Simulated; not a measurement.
**TaH (singlet): from Hartree-Fock to the top rungs at distance Ta1–H2 = 1.752 Å, def2-SVP**

How much of the correlation energy of TaH (singlet) does each wave-function method recover here?

The runs use an electronic-structure code, Gaussian basis; def2-SVP, core rule «outside noble gas», up to 4 orbitals frozen.

To be run: UHF; CCSD(T) on RHF; CCSD(T) on UHF; CISD; CCSDT(Q) on RHF; CCSDT(Q) on UHF; CASSCF and MRCISD+Q, 2 electrons in 2 orbitals; CASSCF and NEVPT2, 2 electrons in 2 orbitals; CASSCF and MRCISD+Q, 6 electrons in 7 orbitals; CASSCF and NEVPT2, 6 electrons in 7 orbitals; Full CI.

24 further runs of the same task are left out: 2 for a known fault of the program, 18 that didn't finish, 4 set aside as unsound or not needed.

### 1 What is computed

The geometry derives from a PBE0/def2-TZVP stationary point (not a proven minimum). One bond is set to the value named and the two fragments are kept rigid. No spin-orbit coupling is included. Elements past krypton take def2 core potentials.

2 atoms, charge 0, spin multiplicity 1.

Atoms are counted from 1 here; the program's logs count them from 0.

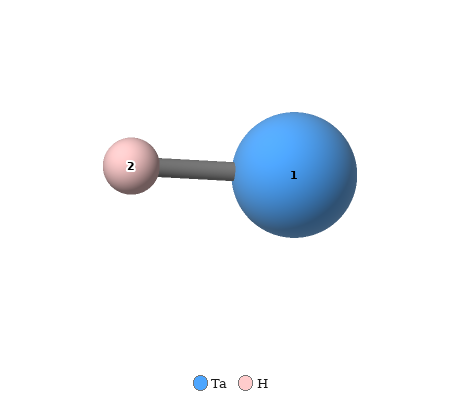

The geometry (tantalum blue, hydrogen pink); atoms are numbered from 1 in the order of the file.

In the tables R marks a restricted determinant and U an unrestricted one; 'pair' is the active space of 2 electrons in 2 orbitals; 'valence' is the active space of 6 electrons in 7 orbitals; energies count from the table's Hartree-Fock row.

### 2 UHF

Input file in.yaml:

```yaml
crystal:
  periodic: [false, false, false]
  atoms:
    - {symbol: Ta, position_ang: [0.000000, 0.000000, 0.000000]}
    - {symbol: H, position_ang: [0.000000, 0.000000, 1.751800]}
basis:
  gaussian: {orbitals: def2-SVP}
magnetization: {spin_polarized: true, initial_magnetization: 0}
hamiltonian: {xc: hf}
output: {orbitals: {seedname: orbitals}}
```

Launch:

```console
$ dft run in.yaml --threads 1 --pin off --events-out ev --progress --plain --max-ram 2393MiB
```

Standard output:

```text
Functional definition: HF
  name "HF"
  cite "Fock, Z. Phys. 61, 126 (1930) doi:10.1007/BF01340294"
  parent pbe
  exchange = exact_x
  correlation = 0
372 factors; integrals over basis functions are off by at most 1.1e-3 eV
mean field evaluation 1: about -1543.0957 eV, gradient 1.1e1 eV
mean field evaluation 2: about -1543.0998 eV, gradient 1.1e1 eV
mean field evaluation 4: about -1544.3830 eV, gradient 1.5e0 eV
mean field evaluation 8: about -1544.5294 eV, gradient 2.2e-1 eV
mean field evaluation 16: about -1544.7227 eV, gradient 1.2e0 eV
mean field evaluation 32: about -1546.0930 eV, gradient 1.9e-5 eV
mean field evaluation 64: about -1544.5331 eV, gradient 1.1e-6 eV
mean field evaluation 96: about -1545.9287 eV, gradient 2.1e0 eV
mean field evaluation 128: about -1545.9895 eV, gradient 1.2e-1 eV
mean field evaluation 160: about -1545.1860 eV, gradient 3.0e0 eV
mean field evaluation 192: about -1545.9897 eV, gradient 3.5e-1 eV
mean field evaluation 224: about -1545.6112 eV, gradient 3.9e-1 eV
mean field evaluation 256: about -1545.9999 eV, gradient 3.7e-1 eV
mean field evaluation 288: about -1544.7501 eV, gradient 4.4e0 eV
mean field evaluation 320: about -1544.4962 eV, gradient 2.7e-1 eV
mean field evaluation 352: about -1546.0376 eV, gradient 1.5e-1 eV
mean field evaluation 384: about -1544.5333 eV, gradient 3.8e-2 eV
mean field evaluation 416: about -1545.8339 eV, gradient 2.9e-3 eV
mean field evaluation 448: about -1546.0092 eV, gradient 3.9e-1 eV
mean field -1546.09301687 eV, -56.8178703906 hartree, gradient 7.9e-6 eV, S^2 1.608033; 16 other end points of the search recorded, 0 dependent functions left out
reference -1546.09301687 eV, -56.8178703906 hartree; 7, 7 occupied and 30, 30 virtual orbitals, 372 factors
Total energy: -1546.09301687 eV, -56.8178703906 hartree
```

It took 1.2 s on 1 thread of Arm Neoverse V2, shared host.

From the report: ⟨S²⟩ of the determinant 1.608 (pure singlet: 0.00). The determinant is far from a pure spin state, so its energy mixes those of several spin states (harmless only where they are near-degenerate, as at dissociation).

The unrestricted solution breaks the spin symmetry, so the restricted determinant is unstable here.

### 3 CCSD(T) on RHF

Input file in.yaml:

```yaml
crystal:
  periodic: [false, false, false]
  atoms:
    - {symbol: Ta, position_ang: [0.000000, 0.000000, 0.000000]}
    - {symbol: H, position_ang: [0.000000, 0.000000, 1.751800]}
basis:
  gaussian: {orbitals: def2-SVP}
magnetization: {spin_polarized: false}
correlation: {method: ccsd_t, electrons: outside_noble_gas}
```

Same command.

Standard output (excerpt; [...] marks lines left out):

```text
Functional definition: HF
  name "HF"
  cite "Fock, Z. Phys. 61, 126 (1930) doi:10.1007/BF01340294"
  parent pbe
[...]
372 factors; integrals over basis functions are off by at most 1.1e-3 eV
[...]
mean field -1544.85772218 eV, -56.7724741481 hartree, gradient 1.0e-6 eV, S^2 0.000000; 10 other end points of the search recorded, 0 dependent functions left out; unrestricted orbitals would lower it
[...]
determinant -1544.85772218 eV, -56.7724741481 hartree, with singles and doubles -1547.90472723 eV, -56.8844495180 hartree
determinant -1544.53307651 eV, -56.7605436398 hartree, with singles and doubles -1547.83202766 eV, -56.8817778583 hartree
determinant -1542.13390214 eV, -56.6723756076 hartree, with singles and doubles -1545.13563496 eV, -56.7826872543 hartree
determinant -1541.67539959 eV, -56.6555259500 hartree, with singles and doubles -1544.84652302 eV, -56.7720625866 hartree
determinant -1544.85772218 eV, -56.7724741481 hartree, with singles and doubles -1547.93941721 eV, -56.8857243514 hartree
determinant -1544.53307651 eV, -56.7605436398 hartree, with singles and doubles -1547.87525130 eV, -56.8833662978 hartree
unrestricted determinant -1546.09301687 eV, -56.8178703905 hartree, S^2 1.6080
4 core orbitals not correlated: weight in the atoms' cores, before any rotation towards them, 0.999 or more for the frozen orbitals, at most 0.000 for the correlated occupied ones
reference -1544.53307651 eV, -56.7605436398 hartree; 3, 3 occupied and 30, 30 virtual orbitals, 372 factors
second order -2.44933688 eV of doubles, -0.00000000 eV of singles
cycle   1  -3.34217245 eV  change    2.3e-6 eV  update   5.2e-6
[...]
cycle   4  -3.34215931 eV  change    1.0e-6 eV  update   2.1e-6
perturbative correction -0.26246124 eV, -0.0096452726 hartree
Total energy: -1548.13769706 eV, -56.8930110016 hartree
```

Run time: 1.1 s. Hardware: 1 thread of Arm Neoverse V2, shared host.

From the report: correlation -3.6046 eV; T1 0.025; largest double amplitude 0.19.

### 4 CCSD(T) on UHF

Changes to in.yaml since step 3:

```diff
@@ -7,3 +7,3 @@
   gaussian: {orbitals: def2-SVP}
-magnetization: {spin_polarized: false}
+magnetization: {spin_polarized: true, initial_magnetization: 0}
 correlation: {method: ccsd_t, electrons: outside_noble_gas}
```

Launched as before.

Standard output (excerpt; [...] marks lines left out):

```text
Functional definition: HF
  name "HF"
  cite "Fock, Z. Phys. 61, 126 (1930) doi:10.1007/BF01340294"
  parent pbe
[...]
372 factors; integrals over basis functions are off by at most 1.1e-3 eV
[...]
mean field -1546.09301687 eV, -56.8178703906 hartree, gradient 1.5e-7 eV, S^2 1.608034; 43 other end points of the search recorded, 0 dependent functions left out
determinant -1546.09301687 eV, -56.8178703906 hartree, with singles and doubles -1548.69241823 eV, -56.9133966284 hartree
determinant -1546.02034964 eV, -56.8151999190 hartree, with singles and doubles -1548.66689533 eV, -56.9124586793 hartree
determinant -1546.01712443 eV, -56.8150813948 hartree, with singles and doubles -1548.61392031 eV, -56.9105118832 hartree
determinant -1545.94024206 eV, -56.8122560199 hartree, with singles and doubles -1548.52964518 eV, -56.9074148294 hartree
[...]
determinant -1545.83387783 eV, -56.8083472065 hartree, with singles and doubles -1548.70990324 eV, -56.9140391907 hartree
determinant -1545.81334086 eV, -56.8075924865 hartree, with singles and doubles -1548.65674355 eV, -56.9120856082 hartree
determinant -1545.53234886 eV, -56.7972662213 hartree, with singles and doubles -1548.47248928 eV, -56.9053143885 hartree
4 core orbitals not correlated: weight in the atoms' cores, before any rotation towards them, 0.999 or more for the frozen orbitals, at most 0.000 for the correlated occupied ones
reference -1545.83842831 eV, -56.8085144336 hartree; 3, 3 occupied and 30, 30 virtual orbitals, 372 factors
second order -2.13619217 eV of doubles, -0.00000000 eV of singles
cycle   1  -2.88153700 eV  change   -1.3e-6 eV  update   2.5e-5
[...]
cycle   4  -2.88153437 eV  change    5.7e-7 eV  update   6.4e-6
perturbative correction -0.18400104 eV, -0.0067619133 hartree
WARN: the results are in doubt because among natural orbitals full CI differs from the method by +0.845 eV
Total energy: -1548.90396372 eV, -56.9211707819 hartree
In doubt: among natural orbitals full CI differs from the method by +0.845 eV
```

It took 11 s on 1 thread of Arm Neoverse V2, shared host.

From the report: ⟨S²⟩ of the determinant 1.022 (pure singlet: 0.00); correlation -3.0655 eV; T1 0.057; largest double amplitude 0.26. The determinant is far from a pure spin state, so its energy mixes those of several spin states (harmless only where they are near-degenerate, as at dissociation). Mind the lines of doubt at the end of the log.

### 5 CISD

Input file in.yaml:

```yaml
crystal:
  periodic: [false, false, false]
  atoms:
    - {symbol: Ta, position_ang: [0.000000, 0.000000, 0.000000]}
    - {symbol: H, position_ang: [0.000000, 0.000000, 1.751800]}
basis:
  gaussian: {orbitals: def2-SVP}
correlation: {active_space: {ras: {orbitals: [3, 0, 30], electrons: 6, max_holes: 2, max_particles: 2}, fixed_orbitals: true}}
```

Same command.

Standard output:

```text
Functional definition: HF
  name "HF"
  cite "Fock, Z. Phys. 61, 126 (1930) doi:10.1007/BF01340294"
  parent pbe
  exchange = exact_x
  correlation = 0
372 factors; integrals over basis functions are off by at most 1.1e-3 eV
mean field evaluation 1: about -1543.0957 eV, gradient 1.6e1 eV
mean field evaluation 2: about -1543.0998 eV, gradient 1.6e1 eV
mean field evaluation 4: about -1544.3830 eV, gradient 2.2e0 eV
mean field evaluation 8: about -1544.5294 eV, gradient 3.0e-1 eV
mean field evaluation 16: about -1544.5375 eV, gradient 9.6e-1 eV
mean field evaluation 32: about -1539.4797 eV, gradient 1.0e1 eV
mean field evaluation 64: about -1544.8577 eV, gradient 5.8e-6 eV
mean field evaluation 96: about -1544.8082 eV, gradient 2.8e0 eV
mean field evaluation 128: about -1544.5330 eV, gradient 3.8e-2 eV
mean field -1544.85772218 eV, -56.7724741481 hartree, gradient 1.0e-6 eV, S^2 0.000000; 9 other end points of the search recorded, 0 dependent functions left out
reference -1544.85772218 eV, -56.7724741481 hartree; 7, 7 occupied and 30, 30 virtual orbitals, 372 factors
state -1547.70609129 eV, -56.8771497821 hartree
Total energy: -1547.70609129 eV, -56.8771497821 hartree
```

Wall time 0.78 s (1 thread of Arm Neoverse V2, shared host).

From the report: 2,743 determinants.

### 6 CCSDT(Q) on RHF

Input file in.yaml:

```yaml
crystal:
  periodic: [false, false, false]
  atoms:
    - {symbol: Ta, position_ang: [0.000000, 0.000000, 0.000000]}
    - {symbol: H, position_ang: [0.000000, 0.000000, 1.751800]}
basis:
  gaussian: {orbitals: def2-SVP}
magnetization: {spin_polarized: false}
correlation: {method: ccsdt_q, electrons: outside_noble_gas}
```

Same command.

Standard output (excerpt; [...] marks lines left out):

```text
Functional definition: HF
  name "HF"
  cite "Fock, Z. Phys. 61, 126 (1930) doi:10.1007/BF01340294"
  parent pbe
[...]
657 factors; integrals over basis functions are off by at most 1.4e-7 eV
[...]
mean field -1544.85772451 eV, -56.7724742336 hartree, gradient 1.0e-6 eV, S^2 0.000000; 10 other end points of the search recorded, 0 dependent functions left out; unrestricted orbitals would lower it
[...]
determinant -1544.85772451 eV, -56.7724742336 hartree, with singles and doubles -1547.90480021 eV, -56.8844522001 hartree
determinant -1544.53309014 eV, -56.7605441405 hartree, with singles and doubles -1547.83208275 eV, -56.8817798828 hartree
determinant -1542.13391707 eV, -56.6723761564 hartree, with singles and doubles -1545.13572420 eV, -56.7826905337 hartree
determinant -1541.67541966 eV, -56.6555266873 hartree, with singles and doubles -1544.84654048 eV, -56.7720632282 hartree
determinant -1544.85772451 eV, -56.7724742336 hartree, with singles and doubles -1547.93948987 eV, -56.8857270217 hartree
determinant -1544.53309014 eV, -56.7605441405 hartree, with singles and doubles -1547.87530637 eV, -56.8833683214 hartree
unrestricted determinant -1546.09303720 eV, -56.8178711376 hartree, S^2 1.6080
4 core orbitals not correlated: weight in the atoms' cores, before any rotation towards them, 0.999 or more for the frozen orbitals, at most 0.000 for the correlated occupied ones
reference -1544.53309014 eV, -56.7605441405 hartree; 3, 3 occupied and 30, 30 virtual orbitals, 657 factors
second order -2.44941182 eV of doubles, -0.00000000 eV of singles
cycle   1  -2.83180368 eV  change   -3.8e-1 eV  update   9.1e-2
[...]
cycle  12  -3.76049601 eV  change    2.4e-7 eV  update   1.1e-7
perturbative correction -0.06098472 eV, -0.0022411470 hartree
Total energy: -1548.35457086 eV, -56.9009809667 hartree
```

Wall time 4.1 s (1 thread of Arm Neoverse V2, shared host).

From the report: correlation -3.8215 eV; T1 0.027; largest double amplitude 0.43.

### 7 CCSDT(Q) on UHF

Changes to in.yaml since step 6:

```diff
@@ -7,3 +7,3 @@
   gaussian: {orbitals: def2-SVP}
-magnetization: {spin_polarized: false}
+magnetization: {spin_polarized: true, initial_magnetization: 0}
 correlation: {method: ccsdt_q, electrons: outside_noble_gas}
```

Same command.

Standard output (excerpt; [...] marks lines left out):

```text
Functional definition: HF
  name "HF"
  cite "Fock, Z. Phys. 61, 126 (1930) doi:10.1007/BF01340294"
  parent pbe
[...]
657 factors; integrals over basis functions are off by at most 1.4e-7 eV
[...]
mean field -1546.09303720 eV, -56.8178711377 hartree, gradient 1.5e-6 eV, S^2 1.608045; 45 other end points of the search recorded, 0 dependent functions left out
determinant -1546.09303720 eV, -56.8178711377 hartree, with singles and doubles -1548.69246456 eV, -56.9133983310 hartree
determinant -1546.02036681 eV, -56.8152005500 hartree, with singles and doubles -1548.66694371 eV, -56.9124604573 hartree
determinant -1546.01714267 eV, -56.8150820651 hartree, with singles and doubles -1548.61396697 eV, -56.9105135980 hartree
determinant -1545.94026029 eV, -56.8122566897 hartree, with singles and doubles -1548.52968170 eV, -56.9074161714 hartree
[...]
determinant -1545.81335854 eV, -56.8075931363 hartree, with singles and doubles -1548.65679591 eV, -56.9120875324 hartree
determinant -1545.53235496 eV, -56.7972664455 hartree, with singles and doubles -1548.47254154 eV, -56.9053163092 hartree
determinant -1545.27209262 eV, -56.7877019806 hartree, with singles and doubles -1548.47697098 eV, -56.9054790881 hartree
4 core orbitals not correlated: weight in the atoms' cores, before any rotation towards them, 0.999 or more for the frozen orbitals, at most 0.000 for the correlated occupied ones
reference -1545.83844004 eV, -56.8085148645 hartree; 3, 3 occupied and 30, 30 virtual orbitals, 657 factors
second order -2.13624952 eV of doubles, -0.00000000 eV of singles
cycle   1  -2.48970092 eV  change   -3.5e-1 eV  update   7.8e-2
[...]
cycle   9  -3.21491992 eV  change    3.4e-7 eV  update   3.7e-7
perturbative correction -0.03061380 eV, -0.0011250363 hartree
WARN: the results are in doubt because among natural orbitals full CI differs from the method by +0.834 eV
Total energy: -1549.08397375 eV, -56.9277860286 hartree
In doubt: among natural orbitals full CI differs from the method by +0.834 eV
```

It took 31 s on 1 thread of Arm Neoverse V2, shared host.

From the report: ⟨S²⟩ of the determinant 1.023 (pure singlet: 0.00); correlation -3.2455 eV; T1 0.073; largest double amplitude 0.55. The determinant is far from a pure spin state, so its energy mixes those of several spin states (harmless only where they are near-degenerate, as at dissociation). The program marks this result as in doubt; its last lines say why.

### 8 CASSCF and MRCISD+Q, 2 electrons in 2 orbitals

Input file in.yaml:

```yaml
crystal:
  periodic: [false, false, false]
  atoms:
    - {symbol: Ta, position_ang: [0.000000, 0.000000, 0.000000]}
    - {symbol: H, position_ang: [0.000000, 0.000000, 1.751800]}
basis:
  gaussian: {orbitals: def2-SVP}
correlation: {method: fic_mrcisd_q, electrons: outside_noble_gas, active_space: {window: {electrons: 2, orbitals: 2}}}
```

Same command.

Standard output (excerpt; [...] marks lines left out):

```text
Functional definition: HF
  name "HF"
  cite "Fock, Z. Phys. 61, 126 (1930) doi:10.1007/BF01340294"
  parent pbe
[...]
372 factors; integrals over basis functions are off by at most 1.1e-3 eV
[...]
mean field -1544.85772218 eV, -56.7724741481 hartree, gradient 1.0e-6 eV, S^2 0.000000; 9 other end points of the search recorded, 0 dependent functions left out; unrestricted orbitals would lower it
reference -1544.85772218 eV, -56.7724741481 hartree; 7, 7 occupied and 30, 30 virtual orbitals, 372 factors
state -1545.37025758 eV, -56.7913094765 hartree
contracted CI cycle   1: correlation 0.00000000 eV, 0.0000000000 hartree, residual 1.02e1 eV
contracted CI cycle   2: correlation -2.22373287 eV, -0.0817206757 hartree, residual 1.93e0 eV
contracted CI cycle   3: correlation -2.36067993 eV, -0.0867533872 hartree, residual 9.32e-1 eV
contracted CI cycle   4: correlation -2.39611986 eV, -0.0880557806 hartree, residual 5.97e-1 eV
[...]
contracted CI cycle  12: correlation -2.65666391 eV, -0.0976305979 hartree, residual 9.28e-3 eV
contracted CI cycle  13: correlation -2.65666781 eV, -0.0976307413 hartree, residual 4.69e-3 eV
contracted CI cycle  14: correlation -2.65666890 eV, -0.0976307812 hartree, residual 2.63e-3 eV
contracted CI cycle  15: correlation -2.65666923 eV, -0.0976307933 hartree, residual 1.50e-3 eV
contracted CI cycle  16: correlation -2.65666934 eV, -0.0976307974 hartree, residual 8.32e-4 eV
state -1545.31328171 eV, -56.7892156520 hartree; corrected -1548.25982843 eV, -56.8974992465 hartree
state -1545.31241146 eV, -56.7891836708 hartree; corrected -1548.26318290 eV, -56.8976225210 hartree
the orbitals are reached from a further start. From the first start the search ends at -1545.36996956 eV, -56.7912988920 hartree
WARN: the results are in doubt because another end's mean lies 0.058 eV lower, and its corrected mean 0.156 eV higher
Total energy: -1548.26318290 eV, -56.8976225210 hartree
In doubt: another end's mean lies 0.058 eV lower, and its corrected mean 0.156 eV higher
```

Wall time 1.6 s (1 thread of Arm Neoverse V2, shared host).

From the report: 4 determinants; active occupations 1.00, 1.00. Mind the lines of doubt at the end of the log.

### 9 CASSCF and NEVPT2, 2 electrons in 2 orbitals

Input file in.yaml:

```yaml
crystal:
  periodic: [false, false, false]
  atoms:
    - {symbol: Ta, position_ang: [0.000000, 0.000000, 0.000000]}
    - {symbol: H, position_ang: [0.000000, 0.000000, 1.751800]}
basis:
  gaussian: {orbitals: def2-SVP}
correlation: {method: sc_nevpt2, electrons: outside_noble_gas, active_space: {window: {electrons: 2, orbitals: 2}}}
```

The command is unchanged.

Standard output (excerpt; [...] marks lines left out):

```text
Functional definition: HF
  name "HF"
  cite "Fock, Z. Phys. 61, 126 (1930) doi:10.1007/BF01340294"
  parent pbe
[...]
372 factors; integrals over basis functions are off by at most 1.1e-3 eV
[...]
mean field -1544.85772218 eV, -56.7724741481 hartree, gradient 1.0e-6 eV, S^2 0.000000; 9 other end points of the search recorded, 0 dependent functions left out; unrestricted orbitals would lower it
reference -1544.85772218 eV, -56.7724741481 hartree; 7, 7 occupied and 30, 30 virtual orbitals, 372 factors
state -1545.37025758 eV, -56.7913094765 hartree
state -1545.37025758 eV, -56.7913094765 hartree; corrected -1547.26494150 eV, -56.8609378262 hartree
state -1545.31241146 eV, -56.7891836708 hartree
state -1545.31241146 eV, -56.7891836708 hartree; corrected -1547.49413261 eV, -56.8693604441 hartree
state -1545.31241146 eV, -56.7891836708 hartree; corrected -1547.49413261 eV, -56.8693604441 hartree
state -1545.31328171 eV, -56.7892156520 hartree
state -1545.31328171 eV, -56.7892156520 hartree; corrected -1547.49307946 eV, -56.8693217417 hartree
state -1545.31241146 eV, -56.7891836708 hartree; corrected -1547.49413261 eV, -56.8693604441 hartree
the orbitals are reached from a further start. From the first start the search ends at -1545.36996956 eV, -56.7912988920 hartree
WARN: the results are in doubt because another end's mean lies 0.058 eV lower, and its corrected mean 0.229 eV higher
Total energy: -1547.49413261 eV, -56.8693604441 hartree
In doubt: another end's mean lies 0.058 eV lower, and its corrected mean 0.229 eV higher
```

It took 1.3 s on 1 thread of Arm Neoverse V2, shared host.

From the report: 4 determinants; active occupations 1.00, 1.00. The program marks this result as in doubt; its last lines say why.

[end of part 1 of 2]
